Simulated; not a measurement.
# C₂H₉BFP: a short trajectory

Aim: follow C₂H₉BFP for 30 steps with a Nosé-Hoover thermostat (700 K) and see how far bonds stretch and how energy moves between motion and potential.

The runs use an electronic-structure code, Gaussian basis; revPBE/def2-SVP with D3(BJ) dispersion.

## Step 1: The geometry

The structure was relaxed beforehand with PBE0-D4 in a triple-zeta def2 set.

14 atoms, charge 0, spin multiplicity 1.

Atoms are counted from 1 here; the program's logs count them from 0.

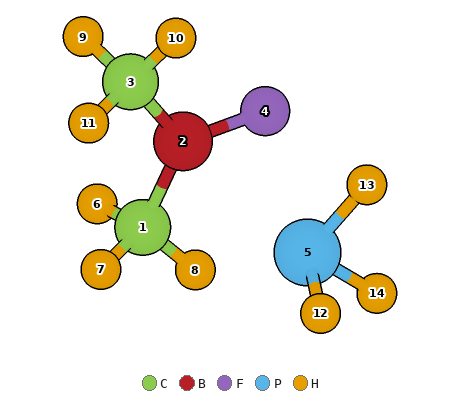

The geometry (carbon green, boron red, fluorine purple, phosphorus blue, hydrogen amber); atoms are numbered from 1 in the order of the file.

## Step 2: Dynamics

File in.yaml:

```yaml
crystal:
  periodic: [false, false, false]
  atoms:
    - {symbol: C, position_ang: [-1.684296, 0.437857, 0.568309]}
    - {symbol: B, position_ang: [-0.268178, 0.943259, 0.135998]}
    - {symbol: C, position_ang: [0.956494, 1.104019, 1.096275]}
    - {symbol: F, position_ang: [-0.131483, 1.396961, -1.119993]}
    - {symbol: P, position_ang: [0.708179, -1.828571, -1.231263]}
    - {symbol: H, position_ang: [-2.209505, 1.265372, 1.063728]}
    - {symbol: H, position_ang: [-1.632792, -0.374393, 1.296063]}
    - {symbol: H, position_ang: [-2.300205, 0.127382, -0.277799]}
    - {symbol: H, position_ang: [0.825154, 2.030798, 1.670640]}
    - {symbol: H, position_ang: [1.905261, 1.188505, 0.563028]}
    - {symbol: H, position_ang: [1.022419, 0.295273, 1.826768]}
    - {symbol: H, position_ang: [1.050650, -3.205449, -1.206724]}
    - {symbol: H, position_ang: [1.856725, -1.456846, -1.974713]}
    - {symbol: H, position_ang: [-0.111325, -1.953464, -2.381412]}
basis:
  gaussian: {orbitals: def2-SVP}
hamiltonian: {xc: {name: revPBE}, dispersion: d3bj}
md: {timestep: 0.5 fs, n_steps: 30, ensemble: nvt_nose_hoover, temperature: 700, initial_velocities: maxwell_boltzmann, seed: 766}
```

The run is started by

```
dft run in.yaml --threads 4 --pin off --events-out ev --progress --plain --max-ram 10444MiB
```

Log:

```text
Functional definition: revPBE
  name "revPBE"
  cite "Zhang & Yang, Phys. Rev. Lett. 80, 890 (1998) doi:10.1103/PhysRevLett.80.890"
  cite "Perdew, Burke & Ernzerhof, Phys. Rev. Lett. 77, 3865 (1996) doi:10.1103/PhysRevLett.77.3865"
  parameter kappa = 1.245
  parameter beta = 0.06672455060314922
  exchange = pbe_x(kappa = kappa, mu = beta*pi^2/3)
  correlation = pbe_c(beta = beta)
1347 factors; their error is unknown
mean field evaluation 1: about -14882.1743 eV, gradient 6.9e1 eV
mean field evaluation 2: about -14872.5448 eV, gradient 8.7e1 eV
mean field evaluation 4: about -14893.7429 eV, gradient 2.6e0 eV
mean field evaluation 8: about -14893.7616 eV, gradient 9.1e-2 eV
mean field evaluation 16: about -14893.7199 eV, gradient 3.6e-5 eV
mean field -14893.71993663 eV, -547.3341123452 hartree, gradient 3.6e-5 eV, S^2 0.000000; 0 other end points of the search recorded, 0 dependent functions left out
the calculation of the forces begins
reference -14893.71998485 eV, -547.3341141174 hartree; 25, 25 occupied and 94, 94 virtual orbitals, 1347 factors
md step     0: t =     0.00 fs  T =   700.0 K  F+E_penalty+E_count = -14894.34194939 eV  E_kin = 1.085784 eV  conserved = -14893.25616540 eV  (26 SCF iters)
these checks for a lower state are left out or cut short: starts, cluster_reference, orbital_swaps, neighbouring_geometries, increment
1347 factors; their error is unknown
mean field -14893.68994301 eV, -547.3330100999 hartree, gradient 1.5e-5 eV, S^2 0.000000; 0 other end points of the search recorded, 0 dependent functions left out
the calculation of the forces begins
reference -14893.68999123 eV, -547.3330118719 hartree; 25, 25 occupied and 94, 94 virtual orbitals, 1347 factors
md step     1: t =     0.50 fs  T =   681.9 K  F+E_penalty+E_count = -14894.31360651 eV  E_kin = 1.057653 eV  conserved = -14893.25595407 eV  (28 SCF iters, 3 dispersion substeps)
these checks for a lower state are left out or cut short: starts, cluster_reference, orbital_swaps, neighbouring_geometries, increment
1347 factors; their error is unknown
mean field -14893.61098408 eV, -547.3301084129 hartree, gradient 1.5e-5 eV, S^2 0.000000; 0 other end points of the search recorded, 0 dependent functions left out
the calculation of the forces begins
reference -14893.61103226 eV, -547.3301101835 hartree; 25, 25 occupied and 94, 94 virtual orbitals, 1347 factors
md step     2: t =     1.00 fs  T =   632.9 K  F+E_penalty+E_count = -14894.23616938 eV  E_kin = 0.981630 eV  conserved = -14893.25454091 eV  (28 SCF iters, 3 dispersion substeps)
[... from here on, the SCF cycles and remarks between the steps are left out ...]
md step     3: t =     1.50 fs  T =   567.5 K  F+E_penalty+E_count = -14894.13267987 eV  E_kin = 0.880200 eV  conserved = -14893.25248777 eV  (28 SCF iters, 3 dispersion substeps)
md step     4: t =     2.00 fs  T =   505.5 K  F+E_penalty+E_count = -14894.03500734 eV  E_kin = 0.784082 eV  conserved = -14893.25094671 eV  (28 SCF iters, 3 dispersion substeps)
md step     5: t =     2.50 fs  T =   461.6 K  F+E_penalty+E_count = -14893.96680057 eV  E_kin = 0.716042 eV  conserved = -14893.25080252 eV  (28 SCF iters, 3 dispersion substeps)
md step     6: t =     3.00 fs  T =   437.7 K  F+E_penalty+E_count = -14893.93069214 eV  E_kin = 0.678908 eV  conserved = -14893.25185994 eV  (28 SCF iters, 3 dispersion substeps)
md step     7: t =     3.50 fs  T =   424.1 K  F+E_penalty+E_count = -14893.91089164 eV  E_kin = 0.657894 eV  conserved = -14893.25311725 eV  (28 SCF iters, 3 dispersion substeps)
md step     8: t =     4.00 fs  T =   408.7 K  F+E_penalty+E_count = -14893.88752541 eV  E_kin = 0.633955 eV  conserved = -14893.25374502 eV  (29 SCF iters, 3 dispersion substeps)
md step     9: t =     4.50 fs  T =   384.1 K  F+E_penalty+E_count = -14893.84920844 eV  E_kin = 0.595854 eV  conserved = -14893.25359374 eV  (29 SCF iters, 3 dispersion substeps)
md step    10: t =     5.00 fs  T =   350.4 K  F+E_penalty+E_count = -14893.79612583 eV  E_kin = 0.543459 eV  conserved = -14893.25297975 eV  (30 SCF iters, 3 dispersion substeps)
md step    11: t =     5.50 fs  T =   312.1 K  F+E_penalty+E_count = -14893.73597423 eV  E_kin = 0.484079 eV  conserved = -14893.25228645 eV  (29 SCF iters, 3 dispersion substeps)
md step    12: t =     6.00 fs  T =   275.4 K  F+E_penalty+E_count = -14893.67840059 eV  E_kin = 0.427130 eV  conserved = -14893.25174434 eV  (29 SCF iters, 3 dispersion substeps)
md step    13: t =     6.50 fs  T =   245.3 K  F+E_penalty+E_count = -14893.63138379 eV  E_kin = 0.380536 eV  conserved = -14893.25140747 eV  (29 SCF iters, 3 dispersion substeps)
md step    14: t =     7.00 fs  T =   225.4 K  F+E_penalty+E_count = -14893.60018135 eV  E_kin = 0.349614 eV  conserved = -14893.25121617 eV  (29 SCF iters, 3 dispersion substeps)
md step    15: t =     7.50 fs  T =   217.7 K  F+E_penalty+E_count = -14893.58800950 eV  E_kin = 0.337669 eV  conserved = -14893.25108458 eV  (30 SCF iters, 3 dispersion substeps)
md step    16: t =     8.00 fs  T =   223.7 K  F+E_penalty+E_count = -14893.59716588 eV  E_kin = 0.347035 eV  conserved = -14893.25098154 eV  (29 SCF iters, 3 dispersion substeps)
md step    17: t =     8.50 fs  T =   244.6 K  F+E_penalty+E_count = -14893.62936808 eV  E_kin = 0.379369 eV  conserved = -14893.25097637 eV  (29 SCF iters, 3 dispersion substeps)
md step    18: t =     9.00 fs  T =   280.2 K  F+E_penalty+E_count = -14893.68464407 eV  E_kin = 0.434562 eV  conserved = -14893.25121323 eV  (29 SCF iters, 3 dispersion substeps)
md step    19: t =     9.50 fs  T =   328.0 K  F+E_penalty+E_count = -14893.75918989 eV  E_kin = 0.508701 eV  conserved = -14893.25181320 eV  (28 SCF iters, 3 dispersion substeps)
md step    20: t =    10.00 fs  T =   382.0 K  F+E_penalty+E_count = -14893.84366563 eV  E_kin = 0.592467 eV  conserved = -14893.25276402 eV  (28 SCF iters, 3 dispersion substeps)
md step    21: t =    10.50 fs  T =   432.9 K  F+E_penalty+E_count = -14893.92356272 eV  E_kin = 0.671545 eV  conserved = -14893.25387293 eV  (28 SCF iters, 3 dispersion substeps)
md step    22: t =    11.00 fs  T =   470.4 K  F+E_penalty+E_count = -14893.98233209 eV  E_kin = 0.729721 eV  conserved = -14893.25480115 eV  (28 SCF iters, 3 dispersion substeps)
md step    23: t =    11.50 fs  T =   486.2 K  F+E_penalty+E_count = -14894.00672425 eV  E_kin = 0.754137 eV  conserved = -14893.25514551 eV  (28 SCF iters, 3 dispersion substeps)
md step    24: t =    12.00 fs  T =   477.9 K  F+E_penalty+E_count = -14893.99295469 eV  E_kin = 0.741316 eV  conserved = -14893.25457812 eV  (28 SCF iters, 3 dispersion substeps)
md step    25: t =    12.50 fs  T =   452.3 K  F+E_penalty+E_count = -14893.95131987 eV  E_kin = 0.701531 eV  conserved = -14893.25310957 eV  (28 SCF iters, 3 dispersion substeps)
md step    26: t =    13.00 fs  T =   424.0 K  F+E_penalty+E_count = -14893.90531477 eV  E_kin = 0.657645 eV  conserved = -14893.25136083 eV  (28 SCF iters, 3 dispersion substeps)
md step    27: t =    13.50 fs  T =   409.7 K  F+E_penalty+E_count = -14893.88179438 eV  E_kin = 0.635455 eV  conserved = -14893.25039571 eV  (28 SCF iters, 3 dispersion substeps)
md step    28: t =    14.00 fs  T =   418.3 K  F+E_penalty+E_count = -14893.89530656 eV  E_kin = 0.648843 eV  conserved = -14893.25089595 eV  (28 SCF iters, 3 dispersion substeps)
md step    29: t =    14.50 fs  T =   445.3 K  F+E_penalty+E_count = -14893.93837771 eV  E_kin = 0.690747 eV  conserved = -14893.25246947 eV  (28 SCF iters, 3 dispersion substeps)
these checks for a lower state are left out or cut short: starts, cluster_reference, orbital_swaps, neighbouring_geometries, increment
1347 factors; their error is unknown
mean field -14893.34622728 eV, -547.3203787801 hartree, gradient 1.7e-5 eV, S^2 0.000000; 0 other end points of the search recorded, 0 dependent functions left out
the calculation of the forces begins
reference -14893.34627462 eV, -547.3203805194 hartree; 25, 25 occupied and 94, 94 virtual orbitals, 1347 factors
1347 factors; their error is unknown
mean field evaluation 256: about -14893.3849 eV, gradient 2.7e-1 eV
mean field -14893.34622728 eV, -547.3203787801 hartree, gradient 1.7e-5 eV, S^2 0.000000; 1 other end points of the search recorded, 0 dependent functions left out
the calculation of the forces begins
reference -14893.34627462 eV, -547.3203805194 hartree; 25, 25 occupied and 94, 94 virtual orbitals, 1347 factors
md step    30: t =    15.00 fs  T =   476.0 K  F+E_penalty+E_count = -14893.98707257 eV  E_kin = 0.738321 eV  conserved = -14893.25403753 eV  (28 SCF iters, 3 dispersion substeps)
Total energy: -14893.98711991 eV, -547.3439311495 hartree
Atom 0 at    -1.658890     0.375241     0.574743 Å, force    -0.450498     0.844186    -1.175458 eV/Å
Atom 1 at    -0.250903     0.967130     0.113246 Å, force    -0.080856    -0.795874     0.850319 eV/Å
Atom 2 at     0.986102     1.034265     1.060729 Å, force     0.257541    -2.435325     0.750347 eV/Å
Atom 3 at    -0.127066     1.386427    -1.146800 Å, force    -0.095519     0.487873    -0.903980 eV/Å
Atom 4 at     0.670541    -1.771833    -1.191073 Å, force     0.143667    -0.014148     0.098699 eV/Å
Atom 5 at    -2.436546     1.107116     0.919564 Å, force     0.422005     0.177345    -0.214277 eV/Å
Atom 6 at    -1.594736    -0.336487     1.418774 Å, force     0.019009    -0.482033    -0.474257 eV/Å
Atom 7 at    -2.046611     0.030045    -0.446638 Å, force    -0.086562    -0.473669     1.290085 eV/Å
Atom 8 at     0.884308     1.988272     1.510225 Å, force    -0.114881     1.840186     1.141209 eV/Å
Atom 9 at     2.034071     0.989441     0.690495 Å, force    -0.307663    -0.122635    -0.263409 eV/Å
Atom 10 at     0.835409     0.250752     1.904517 Å, force     0.388244     1.040504    -0.964690 eV/Å
Atom 11 at     1.216008    -3.093779    -1.244627 Å, force     0.092117    -0.231637     0.127267 eV/Å
Atom 12 at     1.790656    -1.239510    -1.910856 Å, force     0.103471     0.126421     0.002924 eV/Å
Atom 13 at    -0.043661    -2.002284    -2.400707 Å, force    -0.290074     0.038804    -0.264779 eV/Å
Dipole moment:     0.041280    -0.140735     0.067635 e Å
```

Wall time 38 s (4 threads of Arm Neoverse V1, shared host).

## Step 3: Frames and traces

One row in 2; energies are counted from the first frame:

| time (fs) | T (K) | potential (meV) | conserved (meV) | C3–H9 (Å) |
| --- | --- | --- | --- | --- |
| 0.0 | 700 | 0.0 | 0.00 | 1.098 |
| 1.0 | 633 | 105.8 | 1.62 | 1.044 |
| 2.0 | 505 | 306.9 | 5.22 | 1.018 |
| 3.0 | 438 | 411.3 | 4.31 | 1.033 |
| 4.0 | 409 | 454.4 | 2.42 | 1.081 |
| 5.0 | 350 | 545.8 | 3.19 | 1.142 |
| 6.0 | 275 | 663.5 | 4.42 | 1.197 |
| 7.0 | 225 | 741.8 | 4.95 | 1.233 |
| 8.0 | 224 | 744.8 | 5.18 | 1.244 |
| 9.0 | 280 | 657.3 | 4.95 | 1.227 |
| 10.0 | 382 | 498.3 | 3.40 | 1.187 |
| 11.0 | 470 | 359.6 | 1.36 | 1.129 |
| 12.0 | 478 | 349.0 | 1.59 | 1.069 |
| 13.0 | 424 | 436.6 | 4.80 | 1.028 |
| 14.0 | 418 | 446.6 | 5.27 | 1.024 |
| 15.0 | 476 | 354.9 | 2.13 | 1.059 |

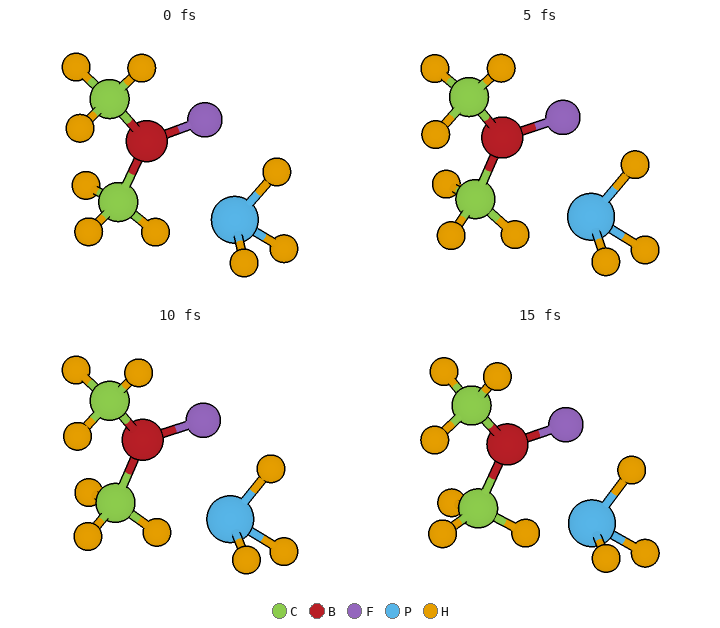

Four frames; sticks are those of the first frame.

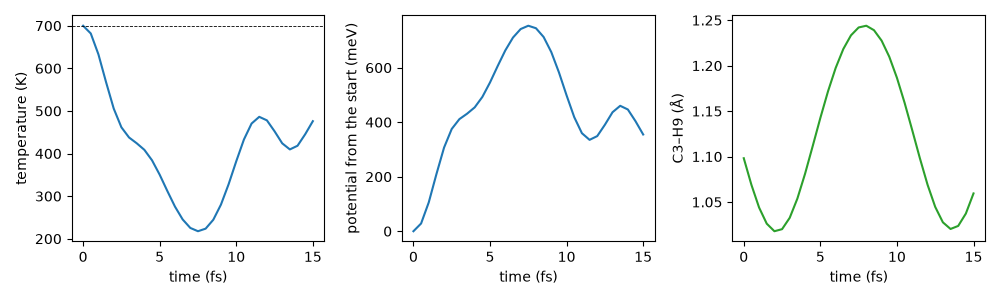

Temperature (the set value dashed), potential energy and the bond that swings most.

Positions (Å) and forces (eV/Å) at 15.0 fs:

```xyz
14

C    -1.659    0.375    0.575   -0.450    0.844   -1.175
B    -0.251    0.967    0.113   -0.081   -0.796    0.850
C     0.986    1.034    1.061    0.258   -2.435    0.750
F    -0.127    1.386   -1.147   -0.096    0.488   -0.904
P     0.671   -1.772   -1.191    0.144   -0.014    0.099
H    -2.437    1.107    0.920    0.422    0.177   -0.214
H    -1.595   -0.336    1.419    0.019   -0.482   -0.474
H    -2.047    0.030   -0.447   -0.087   -0.474    1.290
H     0.884    1.988    1.510   -0.115    1.840    1.141
H     2.034    0.989    0.690   -0.308   -0.123   -0.263
H     0.835    0.251    1.905    0.388    1.041   -0.965
H     1.216   -3.094   -1.245    0.092   -0.232    0.127
H     1.791   -1.240   -1.911    0.103    0.126    0.003
H    -0.044   -2.002   -2.401   -0.290    0.039   -0.265
```

## Step 4: What came out

| quantity | value |
| --- | --- |
| length | 30 steps of 0.5 fs |
| temperature, first and last frame | 700, 476 K |
| temperature, second half | mean 386 K, from 218 to 486 K |
| swing of the potential | 754 meV |
| largest change of the conserved energy | 5.77 meV |
| range of C3–H9 | 1.018 to 1.244 Å |

In words: The temperature starts at 700 K and ranges from 218 to 700 K; in so small a system it swings widely. The conserved energy moves by 5.77 meV, 0.8 % of the potential's swing, so the step is short enough for this stretch. C3–H9 swings most, by 0.23 Å; no bond breaks. A run of 15 fs gives no averages.
